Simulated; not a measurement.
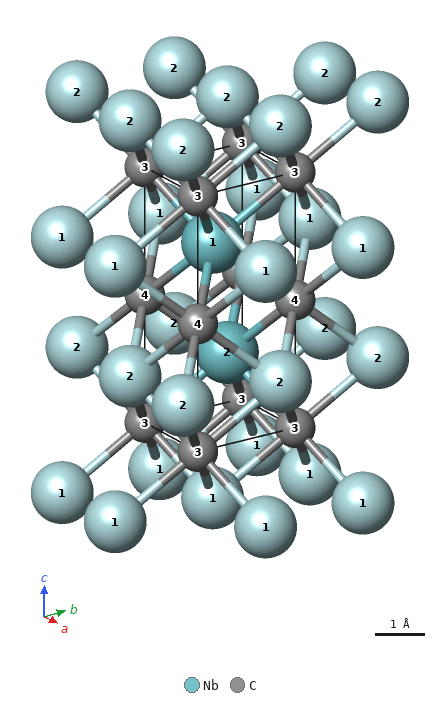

**Figure 1.** The structure as given in the input (ball-and-stick view of the cell of the calculation, seen slightly off an axis; neighbours outside the cell are drawn fainter; atoms are numbered from 1 in the order of the input). Near neighbours in the crystal (not all of them lie inside the picture): Nb has 6 C at 2.25 Å; C has 6 Nb at 2.25 Å.

## Run report: NbC, single-point calculation

- system: NbC (P6₃/mmc, 4 atoms in the cell)
- method: DFT PBE, scalar-relativistic, plane waves, PAW, no spin polarisation

The structure derives from a Materials Project entry. It belongs to a series of runs on one base structure; here: structure listed in a database for this formula (P6_3/mmc, No. 194). Figures and captions count atoms from 1; the log counts them from 0 in places.

The input:
```yaml
crystal:
  lattice:
    - [3.1361738464, 0.0, 0.0]
    - [-1.5680869232, 2.7160062217, 0.0]
    - [0.0, 0.0, 5.366184]
  atoms:
    - { symbol: Nb, position: [0.66666667, 0.33333333, 0.75] }
    - { symbol: Nb, position: [0.33333333, 0.66666667, 0.25] }
    - { symbol: C, position: [0.0, 0.0, 0.0] }
    - { symbol: C, position: [0.0, 0.0, 0.5] }
basis:
  ecutwfc: 420
kpoints:
  mp_grid: { grid: [6, 6, 4] }
hamiltonian:
  xc: pbe
scf:
  occupations: { method: gaussian, width: 0.1 }
  lower_state_search: "off"
output:
  forces: true
  stress: true
  eigenvalues: true
```

Launched with:
```bash
dft run input.yaml --threads 1 --pin off --max-ram 2560MiB --backend cpu --events-out ev --progress --plain --runs-dir out
```

The program's output:
```
Engine: dft, aarch64-unknown-linux-gnu
Pseudopotentials: kind: paw
Pseudopotential: Nb, paw, valence charge 13, recommended cutoff 420 eV (normal), Nb.paw
Pseudopotential: C, paw, valence charge 4, recommended cutoff 420 eV (normal), C.paw
Functional definition: PBE
  parameter kappa = 0.804
  parameter beta = 0.06672455060314922
  exchange = pbe_x(kappa = kappa, mu = beta*pi^2/3)
  correlation = pbe_c(beta = beta)
Crystal: 4 atoms, lattice volume = 45.708 Å³
Basis set: ecut = 420 eV, 893 PW (Γ), exchange–correlation on 48×48×72 points (8 copies of the dense FFT grid, shifted against one another)
Bands: 21, of which v1, the nominal top of the filled ones, is band 17 counted from 1 (16 counted from 0)
Symmetry: 24 space group operations
Space group: P63/mmc (ITA 194), of the structure as read, at distance tolerance 3.6e-5 Å
k-points: 21 of 144
Non-local potential: Nb, projectors of the file, l = 0: 3, l = 1: 2, l = 2: 2, l = 3: 1
Non-local potential: C, projectors of the file, l = 0: 2, l = 1: 2, l = 2: 1
PAW form: soft (Blöchl's): semilocal exchange-correlation on the pseudo side does not see the compensation charge
PAW one-centre angular grid: Nb, 590 points (default); XC on 64 Gauss nodes
PAW one-centre angular grid: C, 110 points (default); XC on 64 Gauss nodes
Initial density: superposition of atomic densities (neutral atoms: chi_scale 0, normalization atom), corrected by the library's trained network
Initial wavefunctions: pseudopotential atomic-orbital guess
Functional: x = pbe(κ = 0.804, μ = 0.2195149727645171), c = pbe(β = 0.06672455060314922)
SCF iter   1: F=—  HF=-9608.209649 eV  |F-HF|=—  |Δ(HF+E_count)|=         —  Δρ=8.36e-3  dr2=2.97e-2  ethr=1.77e-3  ⟨swp⟩=5.0  Hψ=1973  notcnv=0
preconditioner: auto → Resta (q_TF=auto, 2.597 Å⁻¹)  ε∞=11.2  [insulator: Δε(μ)=0.136 eV  Ē_g=7.293 eV  σ=0.100 eV  W_gap=0.57  n_scr=22 (ndim 8)  ℏωp=23.3 eV  f_vac=0.000  D(μ)=2.64/eV (n_scr^D=22)  ε∞_Penn≈11.2]
SCF iter   2: F=—  HF=-9608.204923 eV  |F-HF|=—  |Δ(HF+E_count)|=   4.73e-3  Δρ=4.09e-3  dr2=6.18e-3  ethr=8.74e-5  ⟨swp⟩=1.0  Hψ=609  notcnv=0
preconditioner: auto → Kerker (q_TF=auto, 2.597 Å⁻¹)  [metal: Δε(μ)=0.111 eV  Ē_g=7.273 eV  σ=0.100 eV  W_gap=0.49  n_scr=22 (ndim 8)  ℏωp=23.3 eV  f_vac=0.000  D(μ)=2.75/eV (n_scr^D=34)]
SCF iter   3: F=—  HF=-9608.204039 eV  |F-HF|=—  |Δ(HF+E_count)|=   8.84e-4  Δρ=7.53e-4  dr2=2.22e-4  ethr=1.82e-5  ⟨swp⟩=2.2  Hψ=599  notcnv=0
SCF iter   4: F=—  HF=-9608.204015 eV  |F-HF|=—  |Δ(HF+E_count)|=   2.43e-5  Δρ=1.34e-4  dr2=6.40e-6  ethr=6.53e-7  ⟨swp⟩=2.4  Hψ=680  notcnv=0
SCF iter   5: F=—  HF=-9608.204059 eV  |F-HF|=—  |Δ(HF+E_count)|=   4.43e-5  Δρ=2.84e-5  dr2=2.12e-7  ethr=1.88e-8  ⟨swp⟩=2.0  Hψ=645  notcnv=0
SCF iter   6: F=-9608.204059 eV  HF=-9608.204059 eV  |F-HF|=8.06e-10  |Δ(HF+E_count)|=   4.97e-8  Δρ=2.89e-6  dr2=1.72e-9  ethr=2.94e-10  ⟨swp⟩=5.3  Hψ=1732  notcnv=0
SCF 1 converged in 6 iterations: F = -9608.204059 eV  dr2 = 1.72e-9
  greatest PAW one-centre occupation: 0.998 electrons in one spin orbital (limit 2), on the Nb atom at site 1 (counted from 0), in its partial waves of l = 0
```

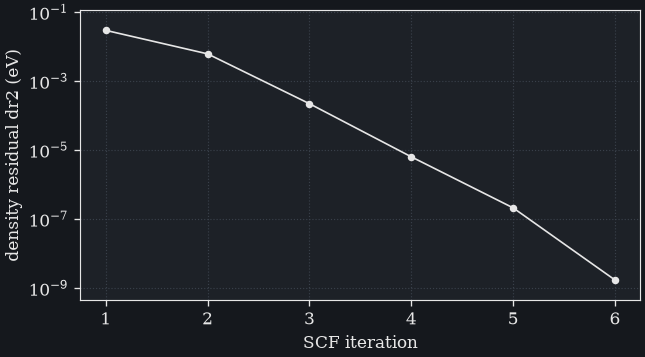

**Figure 2.** Convergence of the self-consistent field: density residual dr2 against the SCF iteration. The residual falls at every step.

```
SCF converged after 6 iterations
Free energy (F): -9608.204059 eV
Harris-Foulkes:  -9608.204059 eV  (|F-HF|=8.06e-10)
Internal energy: -9608.190051 eV  (E = F + TS)
E sigma→0 (E₀):  -9608.197055 eV
Entropy (-TS):   -0.014009 eV (-3.502 meV/atom)
Fermi energy:    17.934239 eV
--- Per-component energies (eV) ---
  E_band       = -80.493998
  E_kinetic    = 966.363965
  E_local      = -1435.890695  (includes V_loc(G=0)·N_el)
  E_nonlocal   = 287.669140
  E_hartree    = 437.055857
  E_xc         = -449.252428
  E_vxc        = -547.876334  (∫ρ·V_xc dr)
  E_paw        = -6342.600866  (= ΣΔE_a)
  E_vpaw       = -224.871459  (= ΣTr[D̂ρ^β])
  E_aug_tail   = 0.000035  (compensation charges beyond the density's cutoff)
  E_ewald      = -3071.535059
  E_smearing   = -0.014009  (= −TS)
  E_closure    = 0.000000  (closes the sum)
  Σ components = -9608.204059   (vs F -9608.204059, Δ=0.00e0)
--- Forces (eV/Å), atoms counted from 1 ---
  atom   1  Nb     0.00000000     0.00000000    -0.00000000
  atom   2  Nb     0.00000000    -0.00000000     0.00000000
  atom   3  C      0.00000000    -0.00000000     0.00000000
  atom   4  C      0.00000000    -0.00000000     0.00000000
  max |Σ_I F_I| component: 9.25e-17 eV/Å
--- Stress (GPa, compression-positive) ---
       -4.918909       0.000000      -0.000000
        0.000000      -4.918909       0.000000
       -0.000000       0.000000      -3.005276
  P = ⅓ Tr σ = -4.2810 GPa (-42.810 kbar)
--- Band table (eV; the first three rows and the last of 21) ---
  k-point 0: bands = ["-37.4613", "-37.3817", "-13.9346", "-13.2359", "-13.2359", "-13.2321", "-13.1791", "-13.1791", "4.9178", "8.6232", "10.7240", "14.2865", "14.2865", "16.1045", "16.1045", "16.5855", "17.4683", "17.4683", "18.3179", "18.3179", "19.1456"]
  k-point 1: bands = ["-37.4497", "-37.3934", "-13.8365", "-13.3402", "-13.2275", "-13.2275", "-13.1874", "-13.1874", "5.2845", "7.6494", "11.8206", "14.3491", "14.3491", "15.3809", "15.3809", "15.4994", "18.4842", "18.4842", "18.7551", "18.7551", "19.7883"]
  k-point 2: bands = ["-37.4216", "-37.4216", "-13.5934", "-13.5934", "-13.2075", "-13.2075", "-13.2075", "-13.2075", "6.2844", "6.2844", "13.6338", "13.6338", "14.6677", "14.6677", "14.6677", "14.6677", "19.3788", "19.3788", "19.3788", "19.3788", "20.5081"]
  k-point 20: bands = ["-37.3347", "-37.3347", "-13.7441", "-13.7441", "-13.7051", "-13.7051", "-13.3287", "-13.3287", "7.5312", "7.5312", "12.0219", "12.0219", "14.2010", "14.2010", "14.9234", "14.9234", "18.5866", "18.5866", "19.9620", "19.9620", "22.7323"]
```

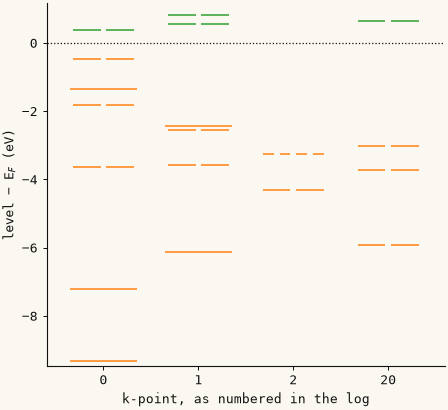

**Figure 3.** Kohn–Sham levels near the Fermi level (dotted) at the few k-points that the log prints; levels within 0.02 eV of each other stand side by side. The system is metallic on the full mesh.

Summary:

- outcome: converged
- space group (tolerance 0.01 Å): P6₃/mmc (194)
- electrons treated: 34
- free energy: −9608.2041 eV
- Fermi energy: 17.934 eV
- gap on the k-point mesh: none (metallic)
- pressure: −4.28 GPa
- largest force (length of the vector): under 0.001 eV/Å
- hardware: 1 thread of Arm Neoverse V1, 24 GiB of memory available, shared host
- wall time: 1.3 s
- peak memory: 0.29 GiB
